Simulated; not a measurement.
# C₃H₉PSi: reading failed and doubtful runs

3 inputs were typed for C₃H₉PSi. Each is run as it stands; the log then has to tell whether the result can be used.

The runs use an electronic-structure code, Gaussian basis; the settings change from run to run.

**1. The geometry**

The geometry comes from an earlier relaxation with PBE0-D4 in a triple-zeta def2 set; it is a stationary point, not always the lowest conformer.

SMILES `P[SiH2]C1CC1`, 14 atoms, charge 0, spin multiplicity 1.

Atoms are counted from 1 here; the program's logs count them from 0.

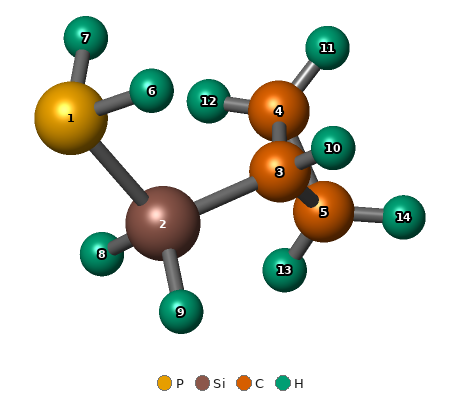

The geometry (phosphorus amber, silicon brown, carbon orange, hydrogen teal); atoms are numbered from 1 in the order of the file.

Coordinates:

| atom | x (Å) | y (Å) | z (Å) |
| --- | --- | --- | --- |
| P1 | -2.4184 | 1.2633 | 1.1206 |
| Si2 | -0.3922 | 0.2856 | 1.2933 |
| C3 | 0.6013 | 0.2543 | -0.2703 |
| C4 | 0.3494 | -0.8293 | -1.2878 |
| C5 | 1.6117 | -0.8437 | -0.4969 |
| H6 | -1.8972 | 2.4310 | 0.4990 |
| H7 | -2.7135 | 0.6329 | -0.1190 |
| H8 | -0.6166 | -1.1261 | 1.7167 |
| H9 | 0.3332 | 0.9965 | 2.3828 |
| H10 | 0.8684 | 1.2227 | -0.6834 |
| H11 | 0.4036 | -0.5570 | -2.3346 |
| H12 | -0.4011 | -1.5789 | -1.0619 |
| H13 | 1.7245 | -1.6022 | 0.2693 |
| H14 | 2.5340 | -0.5781 | -0.9990 |

**2. Attempt 1**

in.yaml reads:

```yaml
crystal:
  periodic: [false, false, false]
  atoms:
    - {symbol: P, position_ang: [-2.418440, 1.263305, 1.120573]}
    - {symbol: Si, position_ang: [-0.392241, 0.285551, 1.293348]}
    - {symbol: C, position_ang: [0.601262, 0.254314, -0.270290]}
    - {symbol: C, position_ang: [0.349378, -0.829295, -1.287808]}
    - {symbol: C, position_ang: [1.611734, -0.843669, -0.496903]}
    - {symbol: H, position_ang: [-1.897156, 2.430957, 0.499016]}
    - {symbol: H, position_ang: [-2.713514, 0.632898, -0.119023]}
    - {symbol: H, position_ang: [-0.616571, -1.126148, 1.716738]}
    - {symbol: H, position_ang: [0.333171, 0.996486, 2.382787]}
    - {symbol: H, position_ang: [0.868360, 1.222656, -0.683384]}
    - {symbol: H, position_ang: [0.403579, -0.557024, -2.334618]}
    - {symbol: H, position_ang: [-0.401065, -1.578873, -1.061883]}
    - {symbol: H, position_ang: [1.724527, -1.602216, 0.269290]}
    - {symbol: H, position_ang: [2.533975, -0.578143, -0.999042]}
basis:
  gaussian: {orbitals: STO-3G}
hamiltonian: {xc: {name: PBE1PBE}}
accuracy: high
output: {forces: true}
```

Command:

```console
$ dft run in.yaml --threads 4 --pin off --events-out ev --progress --plain --max-ram 10444MiB
```

Standard output:

```text
Error: YAML parse error: error: line 20 column 19: hamiltonian.xc: no functional is named "PBE1PBE"; the names, which are not case-sensitive, are SVWN5, SPW92, PBE, PBE0, PBEsol, revPBE, revPBE0, RPBE, rPW86-PBE, HSE06, wPBEh, LC-wPBE, HISS, HF, BLYP, B3LYP, B3LYP5, BHLYP, CAM-B3LYP, r2SCAN, r2SCANh, r2SCAN0, r2SCAN50, B97, wB97, wB97X, wB97X-V, B97M-V, wB97M-V, B2PLYP, B2GP-PLYP, PBE0-DH, PBE-QIDH
  --> <input>:20:19
   |
18 | basis:
19 |   gaussian: {orbitals: STO-3G}
20 | hamiltonian: {xc: {name: PBE1PBE}}
   |                   ^ hamiltonian.xc: no functional is named "PBE1PBE"; the names, which are not case-sensitive, are SVWN5, SPW92, PBE, PBE0, PBEsol, revPBE, revPBE0, RPBE, rPW86-PBE, HSE06, wPBEh, LC-wPBE, HISS, HF, BLYP, B3LYP, B3LYP5, BHLYP, CAM-B3LYP, r2SCAN, r2SCANh, r2SCAN0, r2SCAN50, B97, wB97, wB97X, wB97X-V, B97M-V, wB97M-V, B2PLYP, B2GP-PLYP, PBE0-DH, PBE-QIDH
21 | accuracy: high
22 | output: {forces: true}
   |
```

It took 0.05 s on 4 threads of Arm Neoverse V1, shared host.

**Diagnosis.** Refused before any calculation. The method's name isn't one that the program takes here. To mend it, name a functional that the program knows.

**3. Attempt 2**

in.yaml reads:

```yaml
crystal:
  periodic: [false, false, false]
  atoms:
    - {symbol: P, position_ang: [-2.418440, 1.263305, 1.120573]}
    - {symbol: Si, position_ang: [-0.392241, 0.285551, 1.293348]}
    - {symbol: C, position_ang: [0.601262, 0.254314, -0.270290]}
    - {symbol: C, position_ang: [0.349378, -0.829295, -1.287808]}
    - {symbol: C, position_ang: [1.611734, -0.843669, -0.496903]}
    - {symbol: H, position_ang: [-1.897156, 2.430957, 0.499016]}
    - {symbol: H, position_ang: [-2.713514, 0.632898, -0.119023]}
    - {symbol: H, position_ang: [-0.616571, -1.126148, 1.716738]}
    - {symbol: H, position_ang: [0.333171, 0.996486, 2.382787]}
    - {symbol: H, position_ang: [0.868360, 1.222656, -0.683384]}
    - {symbol: H, position_ang: [0.403579, -0.557024, -2.334618]}
    - {symbol: H, position_ang: [-0.401065, -1.578873, -1.061883]}
    - {symbol: H, position_ang: [1.724527, -1.602216, 0.269290]}
    - {symbol: H, position_ang: [2.533975, -0.578143, -0.999042]}
basis:
  gaussian: {orbitals: aug-pcseg-2, final_grid: {core_spheres: 20, valence_spheres: 16, degree: 47}}
hamiltonian: {xc: {name: HF}}
correlation: {active_space: {window: {electrons: 6, orbitals: 2}}}
output: {forces: true}
```

Same command.

Standard output:

```text
Functional definition: HF
  name "HF"
  cite "Fock, Z. Phys. 61, 126 (1930) doi:10.1007/BF01340294"
  parent pbe
  exchange = exact_x
  correlation = 0
2700 factors; integrals over basis functions are off by at most 9.5e-4 eV
mean field evaluation 1: about -20363.9118 eV, gradient 3.9e1 eV
mean field evaluation 2: about -20364.1796 eV, gradient 3.9e1 eV
mean field evaluation 4: about -20368.8292 eV, gradient 4.5e0 eV
mean field evaluation 8: about -20368.9238 eV, gradient 2.6e-1 eV
mean field -20368.92426286 eV, -748.5441601074 hartree, gradient 1.7e-6 eV, S^2 0.000000; 0 other end points of the search recorded, 0 dependent functions left out
reference -20368.92426286 eV, -748.5441601074 hartree; 28, 28 occupied and 417, 417 virtual orbitals, 2700 factors
Error: 6 electrons in 2 orbitals form no window around the highest filled level of the reference
```

Wall time 17 s (4 threads of Arm Neoverse V1, shared host); peak memory 3 GiB.

**Diagnosis.** The run stopped with an error. The active space doesn't fit the electrons. Cure: choose a window whose electrons and orbitals fit the reference.

**4. Attempt 3**

in.yaml reads:

```yaml
crystal:
  periodic: [false, false, false]
  atoms:
    - {symbol: P, position_ang: [-2.418440, 1.263305, 1.120573]}
    - {symbol: Si, position_ang: [-0.392241, 0.285551, 1.293348]}
    - {symbol: C, position_ang: [0.601262, 0.254314, -0.270290]}
    - {symbol: C, position_ang: [0.349378, -0.829295, -1.287808]}
    - {symbol: C, position_ang: [1.611734, -0.843669, -0.496903]}
    - {symbol: H, position_ang: [-1.897156, 2.430957, 0.499016]}
    - {symbol: H, position_ang: [-2.713514, 0.632898, -0.119023]}
    - {symbol: H, position_ang: [-0.616571, -1.126148, 1.716738]}
    - {symbol: H, position_ang: [0.333171, 0.996486, 2.382787]}
    - {symbol: H, position_ang: [0.868360, 1.222656, -0.683384]}
    - {symbol: H, position_ang: [0.403579, -0.557024, -2.334618]}
    - {symbol: H, position_ang: [-0.401065, -1.578873, -1.061883]}
    - {symbol: H, position_ang: [1.724527, -1.602216, 0.269290]}
    - {symbol: H, position_ang: [2.533975, -0.578143, -0.999042]}
basis:
  gaussian: {orbitals: def2-TZVPP}
hamiltonian: {xc: {name: TPSS}}
accuracy: high
```

Launched as before.

Standard output:

```text
Error: YAML parse error: error: line 20 column 19: hamiltonian.xc: no functional is named "TPSS"; the names, which are not case-sensitive, are SVWN5, SPW92, PBE, PBE0, PBEsol, revPBE, revPBE0, RPBE, rPW86-PBE, HSE06, wPBEh, LC-wPBE, HISS, HF, BLYP, B3LYP, B3LYP5, BHLYP, CAM-B3LYP, r2SCAN, r2SCANh, r2SCAN0, r2SCAN50, B97, wB97, wB97X, wB97X-V, B97M-V, wB97M-V, B2PLYP, B2GP-PLYP, PBE0-DH, PBE-QIDH
  --> <input>:20:19
   |
18 | basis:
19 |   gaussian: {orbitals: def2-TZVPP}
20 | hamiltonian: {xc: {name: TPSS}}
   |                   ^ hamiltonian.xc: no functional is named "TPSS"; the names, which are not case-sensitive, are SVWN5, SPW92, PBE, PBE0, PBEsol, revPBE, revPBE0, RPBE, rPW86-PBE, HSE06, wPBEh, LC-wPBE, HISS, HF, BLYP, B3LYP, B3LYP5, BHLYP, CAM-B3LYP, r2SCAN, r2SCANh, r2SCAN0, r2SCAN50, B97, wB97, wB97X, wB97X-V, B97M-V, wB97M-V, B2PLYP, B2GP-PLYP, PBE0-DH, PBE-QIDH
21 | accuracy: high
   |
```

It took 0.05 s on 4 threads of Arm Neoverse V1, shared host.

What is wrong: Refused before any calculation. The method's name isn't one that the program takes here. Cure: name a functional that the program knows.

**5. Summary**

| attempt | level | ended | cause | time |
| --- | --- | --- | --- | --- |
| 1 | PBE1PBE/STO-3G | refused | the method's name isn't one that the program takes here | 0.05 s |
| 2 | HF/aug-pcseg-2 | stopped by an error | the active space doesn't fit the electrons | 17 s |
| 3 | TPSS/def2-TZVPP | refused | the method's name isn't one that the program takes here | 0.05 s |

**Reading.** 2 refused, 1 stopped by an error. A refusal costs next to no computing time.
